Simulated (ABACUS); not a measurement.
Band-structure run of FeSb2 (part 1 of 2)

FeSb2 (Pnnm, 6 atoms in the cell), computed with Kohn-Sham DFT of a periodic cell, r2SCAN, SG15 ONCV 1.2 PBE, spin-polarised (ABACUS 3.10.1).

The structure derives from an entry of the Crystallography Open Database. It belongs to a series of runs on one base structure; here: bands on the converged density.

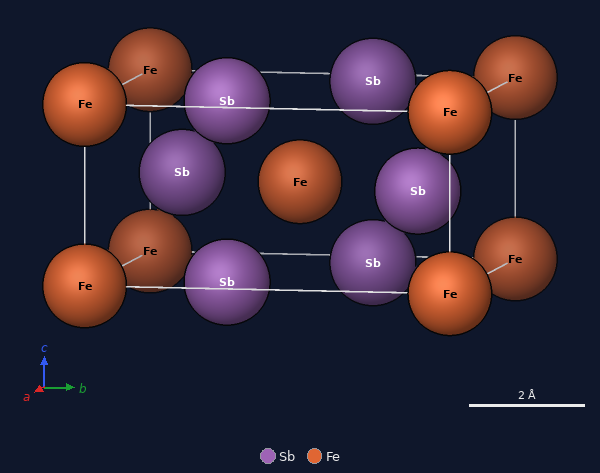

Figure 1. The structure as given in the input (spheres-only view of the cell of the calculation, seen slightly off an axis). An atom can appear more than once, as a periodic image.

Input file:
```
INPUT_PARAMETERS
suffix              FeSb2
calculation         nscf
basis_type          pw
pseudo_dir          ./
symmetry            -1
dft_functional      MGGA_X_R2SCAN+MGGA_C_R2SCAN
ecutwfc             104.0
pseudo_rcut         7
nspin               2
nbands              65
ks_solver           dav
smearing_method     fd
smearing_sigma      0.00367493
scf_thr             1e-08
scf_nmax            100
mixing_type         broyden
mixing_beta         0.4
mixing_tau          1
init_chg            file
pw_diag_thr         1e-07
out_band            1
kpar                4
```

File STRU:
```
ATOMIC_SPECIES
Sb 121.7600 Sb_ONCV_PBE-1.2.upf
Fe 55.8450 Fe_ONCV_PBE-1.2.upf

LATTICE_CONSTANT
1.8897261246

LATTICE_VECTORS
5.8230000000 0.0000000000 0.0000000000
0.0000000000 6.5230000000 0.0000000000
0.0000000000 0.0000000000 3.1940000000

ATOMIC_POSITIONS
Direct

Sb
0.0
4
0.3118000000 0.1437000000 0.5000000000 1 1 1 mag 0
0.6882000000 0.8563000000 0.5000000000 1 1 1 mag 0
0.8118000000 0.3563000000 0.0000000000 1 1 1 mag 0
0.1882000000 0.6437000000 0.0000000000 1 1 1 mag 0

Fe
0.0
2
0.5000000000 0.5000000000 0.5000000000 1 1 1 mag 3
0.0000000000 0.0000000000 0.0000000000 1 1 1 mag 3
```

File KPT:
```
K_POINTS
16
Line
0.00000000 0.00000000 0.00000000 6 // G
0.00000000 0.00000000 0.50000000 6 // X
0.50000000 0.00000000 0.50000000 6 // S
0.50000000 0.00000000 0.00000000 6 // Y
0.00000000 0.00000000 0.00000000 6 // G
0.00000000 0.50000000 0.00000000 6 // Z
0.00000000 0.50000000 0.50000000 6 // U
0.50000000 0.50000000 0.50000000 6 // R
0.50000000 0.50000000 0.00000000 6 // T
0.00000000 0.50000000 0.00000000 1 // Z
0.50000000 0.00000000 0.00000000 6 // Y
0.50000000 0.50000000 0.00000000 1 // T
0.00000000 0.50000000 0.50000000 6 // U
0.00000000 0.00000000 0.50000000 1 // X
0.50000000 0.00000000 0.50000000 6 // S
0.50000000 0.50000000 0.50000000 1 // R
```

Hardware: 4 threads of AMD EPYC (Zen 5), 32 GiB of memory available, shared host.

Launched with:
```bash
OMP_NUM_THREADS=1 mpirun -np 4 abacus > log
```

Log:
```
ABACUS v3.10.1

               Atomic-orbital Based Ab-initio Computation at UStc

 ------------------------------------------------------------------------------------

 READING GENERAL INFORMATION
                           global_out_dir = OUT.FeSb2/
                           global_in_card = INPUT
                               pseudo_dir = ./
                              orbital_dir =
                                    DSIZE = 4
                                    GSIZE = 1

 READING UNITCELL INFORMATION
                                    ntype = 2
                  lattice constant (Bohr) = 1.88973
              lattice constant (Angstrom) = 1

 READING ATOM TYPE 1
                               atom label = Sb
                      L=0, number of zeta = 1
                      L=1, number of zeta = 1
                      L=2, number of zeta = 1
             number of atom for this type = 4
               magnetization of element 1 = 0

 READING ATOM TYPE 2
                               atom label = Fe
                      L=0, number of zeta = 1
                      L=1, number of zeta = 1
                      L=2, number of zeta = 1
             number of atom for this type = 2
               magnetization of element 2 = 3

                        TOTAL ATOM NUMBER = 6
DIRECT COORDINATES
    atom                   x                   y                   z     mag                  vx                  vy                  vz
taud_Sb1            0.3118000000        0.1437000000        0.5000000000  0.0000        0.0000000000        0.0000000000        0.0000000000
taud_Sb2            0.6882000000        0.8563000000        0.5000000000  0.0000        0.0000000000        0.0000000000        0.0000000000
taud_Sb3            0.8118000000        0.3563000000        0.0000000000  0.0000        0.0000000000        0.0000000000        0.0000000000
taud_Sb4            0.1882000000        0.6437000000        0.0000000000  0.0000        0.0000000000        0.0000000000        0.0000000000
taud_Fe1            0.5000000000        0.5000000000        0.5000000000  3.0000        0.0000000000        0.0000000000        0.0000000000
taud_Fe2            0.0000000000        0.0000000000        0.0000000000  3.0000        0.0000000000        0.0000000000        0.0000000000

                          Volume (Bohr^3) = 818.702
                             Volume (A^3) = 121.319

 Lattice vectors: (Cartesian coordinate: in unit of a_0)
               +5.823                  +0                  +0
                   +0              +6.523                  +0
                   +0                  +0              +3.194
 Reciprocal vectors: (Cartesian coordinate: in unit of 2 pi/a_0)
            +0.171733                  -0                  +0
                   -0           +0.153304                  -0
                   +0                  -0           +0.313087
 The esolver type has been set to : ksdft_pw

                PAO radial cut off (Bohr) = 7

 Read in pseudopotential file is Sb_ONCV_PBE-1.2.upf
                     pseudopotential type = NC
          exchange-correlation functional = PBE
                 nonlocal core correction = 0
                        valence electrons = 15
                                     lmax = 2
                           number of zeta = 0
                     number of projectors = 6
                           L of projector = 0
                           L of projector = 0
                           L of projector = 1
                           L of projector = 1
                           L of projector = 2
                           L of projector = 2
 XC functional updated to : MGGA_X_R2SCAN+MGGA_C_R2SCAN
          exchange-correlation functional = MGGA_X_R2SCAN+MGGA_C_R2SCAN
                PAO radial cut off (Bohr) = 7

 Read in pseudopotential file is Fe_ONCV_PBE-1.2.upf
                     pseudopotential type = NC
          exchange-correlation functional = PBE
                 nonlocal core correction = 0
                        valence electrons = 16
                                     lmax = 2
                           number of zeta = 0
                     number of projectors = 6
                           L of projector = 0
                           L of projector = 0
                           L of projector = 1
                           L of projector = 1
                           L of projector = 2
                           L of projector = 2
 XC functional updated to : MGGA_X_R2SCAN+MGGA_C_R2SCAN
          exchange-correlation functional = MGGA_X_R2SCAN+MGGA_C_R2SCAN
     initial pseudo atomic orbital number = 0
 The readin total magnetization is 6

 SETUP THE ELECTRONS NUMBER
            electron number of element Sb = 15
      total electron number of element Sb = 60
            electron number of element Fe = 16
      total electron number of element Fe = 32
            AUTOSET number of electrons:  = 92
                           occupied bands = 46
                                   NBANDS = 65
                                   NLOCAL = 54

%%%%%%%%%%%%%%%%%%%%%%%%%%%%%%%%%%%%%%%%%%%%%%%%%%%%%%%%%%%%%%%%%%%%%%%%%%%%%%%%%%%%%%%%%%%%%%%%%%%%%%%%%%
 Warning: the number of valence electrons in pseudopotential > 5 for Sb: [Kr] 4d10 5s2 5p3
 Warning: the number of valence electrons in pseudopotential > 8 for Fe: [Ar] 3d6 4s2
 Pseudopotentials with additional electrons can yield (more) accurate outcomes, but may be less efficient.
 If you're confident that your chosen pseudopotential is appropriate, you can safely ignore this warning.
%%%%%%%%%%%%%%%%%%%%%%%%%%%%%%%%%%%%%%%%%%%%%%%%%%%%%%%%%%%%%%%%%%%%%%%%%%%%%%%%%%%%%%%%%%%%%%%%%%%%%%%%%%

 SETUP THE PLANE WAVE BASIS
 energy cutoff for charge/potential (unit:Ry) = 416
            fft grid for charge/potential = [ 72, 81, 40 ]
                        fft grid division = [ 1, 1, 1 ]
        big fft grid for charge/potential = [ 72, 81, 40 ]
                                     nbxx = 233280
                                     nrxx = 233280

 SETUP PLANE WAVES FOR CHARGE/POTENTIAL
                    number of plane waves = 117285
                         number of sticks = 4479

 PARALLEL PW FOR CHARGE/POTENTIAL
     PROC   COLUMNS(POT)             PW
        1           4479         117285
 --------------- sum -------------------
        1           4479         117285
                            number of |g| = 15826
                                  max |g| = 37.6279
                                  min |g| = 0

----------- Double Check Mixing Parameters Begin ------------
mixing_type: broyden
mixing_beta: 0.4
mixing_gg0: 1
mixing_gg0_min: 0.1
mixing_beta_mag: 1.6
mixing_gg0_mag: 0
mixing_ndim: 8
----------- Double Check Mixing Parameters End ------------

 SETUP K-POINTS
                                    nspin = 2
                                   nkstot = 76
K-POINTS DIRECT COORDINATES
 KPOINTS    DIRECT_X    DIRECT_Y    DIRECT_Z  WEIGHT
       1  0.00000000  0.00000000  0.00000000  1.0000
       2  0.00000000  0.00000000  0.08333333  1.0000
       3  0.00000000  0.00000000  0.16666667  1.0000
       4  0.00000000  0.00000000  0.25000000  1.0000
       5  0.00000000  0.00000000  0.33333333  1.0000
       6  0.00000000  0.00000000  0.41666667  1.0000
       7  0.00000000  0.00000000  0.50000000  1.0000
       8  0.08333333  0.00000000  0.50000000  1.0000
       9  0.16666667  0.00000000  0.50000000  1.0000
      10  0.25000000  0.00000000  0.50000000  1.0000
      11  0.33333333  0.00000000  0.50000000  1.0000
      12  0.41666667  0.00000000  0.50000000  1.0000
      13  0.50000000  0.00000000  0.50000000  1.0000
      14  0.50000000  0.00000000  0.41666667  1.0000
      15  0.50000000  0.00000000  0.33333333  1.0000
      16  0.50000000  0.00000000  0.25000000  1.0000
      17  0.50000000  0.00000000  0.16666667  1.0000
      18  0.50000000  0.00000000  0.08333333  1.0000
      19  0.50000000  0.00000000  0.00000000  1.0000
      20  0.41666667  0.00000000  0.00000000  1.0000
      21  0.33333333  0.00000000  0.00000000  1.0000
      22  0.25000000  0.00000000  0.00000000  1.0000
      23  0.16666667  0.00000000  0.00000000  1.0000
      24  0.08333333  0.00000000  0.00000000  1.0000
      25  0.00000000  0.00000000  0.00000000  1.0000
      26  0.00000000  0.08333333  0.00000000  1.0000
      27  0.00000000  0.16666667  0.00000000  1.0000
      28  0.00000000  0.25000000  0.00000000  1.0000
      29  0.00000000  0.33333333  0.00000000  1.0000
      30  0.00000000  0.41666667  0.00000000  1.0000
[... 46 further k points ...]

           k-point number in this process = 19
       minimum distributed K point number = 19
                             nks(nspin=2) = 38
                          nkstot(nspin=2) = 152

[... K-POINTS CARTESIAN COORDINATES: 38 rows ...]

[... K-POINTS DIRECT COORDINATES: 38 rows ...]

 SETUP PLANE WAVES FOR WAVE FUNCTIONS
     energy cutoff for wavefunc (unit:Ry) = 104
              fft grid for wave functions = [ 72, 81, 40 ]
                    number of plane waves = 17391
                         number of sticks = 1259

 PARALLEL PW FOR WAVE FUNCTIONS
     PROC   COLUMNS(POT)             PW
        1           1259          17391
 --------------- sum -------------------
        1           1259          17391

 SETUP NONLOCAL PSEUDOPOTENTIALS IN PLANE WAVE BASIS
 Sb non-local projectors:
 projector 1 L=0
 projector 2 L=0
 projector 3 L=1
 projector 4 L=1
 projector 5 L=2
 projector 6 L=2
 Fe non-local projectors:
 projector 1 L=0
 projector 2 L=0
 projector 3 L=1
 projector 4 L=1
 projector 5 L=2
 projector 6 L=2
      TOTAL NUMBER OF NONLOCAL PROJECTORS = 108

 Init Non-Local PseudoPotential table :
 Init Non-Local-Pseudopotential done.

                                     npwx = 14690

 -------------------------------------------
 NONSELF-CONSISTENT
 -------------------------------------------
                                 init_chg = file
 try to read charge from file
 Read in the charge density: OUT.FeSb2//FeSb2-CHARGE-DENSITY.restart
 try to read kinetic energy density from file
 Read in the kinetic energy density: OUT.FeSb2//FeSb2-TAU-DENSITY.restart

 PW ALGORITHM --------------- ION=   1  ELEC=   1--------------------------------

 k(1/152) Iter steps (avg)=19 threshold=1e-07
 k(2/152) Iter steps (avg)=19 threshold=1e-07
 k(3/152) Iter steps (avg)=19 threshold=1e-07
 k(4/152) Iter steps (avg)=25 threshold=1e-07
 k(5/152) Iter steps (avg)=19 threshold=1e-07
 k(6/152) Iter steps (avg)=19 threshold=1e-07
 k(7/152) Iter steps (avg)=16 threshold=1e-07
 k(8/152) Iter steps (avg)=16 threshold=1e-07
 k(9/152) Iter steps (avg)=18 threshold=1e-07
 k(10/152) Iter steps (avg)=17 threshold=1e-07
 k(11/152) Iter steps (avg)=15 threshold=1e-07

 k(12/152) Iter steps (avg)=19 threshold=1e-07
 k(13/152) Iter steps (avg)=15 threshold=1e-07

 k(14/152) Iter steps (avg)=18 threshold=1e-07

 k(15/152) Iter steps (avg)=20 threshold=1e-07
 k(16/152) Iter steps (avg)=21 threshold=1e-07
 k(17/152) Iter steps (avg)=29 threshold=1e-07
 k(18/152) Iter steps (avg)=28 threshold=1e-07
 k(19/152) Iter steps (avg)=21 threshold=1e-07
 k(20/152) Iter steps (avg)=18 threshold=1e-07
 k(21/152) Iter steps (avg)=19 threshold=1e-07
 k(22/152) Iter steps (avg)=19 threshold=1e-07
 k(23/152) Iter steps (avg)=20 threshold=1e-07
 k(24/152) Iter steps (avg)=18 threshold=1e-07
 k(25/152) Iter steps (avg)=19 threshold=1e-07
 k(26/152) Iter steps (avg)=16 threshold=1e-07
 k(27/152) Iter steps (avg)=15 threshold=1e-07
 k(28/152) Iter steps (avg)=17 threshold=1e-07
 k(29/152) Iter steps (avg)=16 threshold=1e-07
 k(30/152) Iter steps (avg)=16 threshold=1e-07
 k(31/152) Iter steps (avg)=20 threshold=1e-07
 k(32/152) Iter steps (avg)=17 threshold=1e-07
 k(33/152) Iter steps (avg)=17 threshold=1e-07
 k(34/152) Iter steps (avg)=20 threshold=1e-07
 k(35/152) Iter steps (avg)=21 threshold=1e-07
 k(36/152) Iter steps (avg)=26 threshold=1e-07
 k(37/152) Iter steps (avg)=19 threshold=1e-07
 k(38/152) Iter steps (avg)=20 threshold=1e-07
[... levels at 38 k points of this process ...]

          total magnetism (Bohr mag/cell) = 4.03940
       absolute magnetism (Bohr mag/cell) = 5.86673
                        nelec for spin up = 48.0197
                      nelec for spin down = 43.9803

 Density error is 0.00000000000
                          Error Threshold = 1.00000000000e-07
----------------------------------------------------------
     Energy           Rydberg                 eV
----------------------------------------------------------
 E_KohnSham     -1034.9636917950     -14081.4034315284
 E_KS(sigma->0) -1034.9628855588     -14081.3924621219
 E_Harris       -1034.9636917950     -14081.4034315284
 E_band         -63.3796926320       -862.3249572840
 E_one_elec     -405.4760373451      -5516.7845103547
 E_Hartree      248.0508991292       3374.9056221802
 E_xc           -111.8141596627      -1521.3096884945
 E_Ewald        -765.7227814440      -10418.1929160464
 E_entropy(-TS) -0.0016124724        -0.0219388129
 E_descf        0.0000000000         0.0000000000
 E_exx          0.0000000000         0.0000000000
 E_Fermi        1.1920942697         16.2192746205
----------------------------------------------------------

 charge density convergence is achieved
 final etot is -14081.403432 eV
 EFERMI = 16.219274620 eV
```

The ABACUS run behind this (6 atoms in its input, one SCF iteration) took 6.6 min of wall time on 4 MPI ranks of AMD EPYC 9R45 (Zen 5). The machine was shared, so the time is rough.
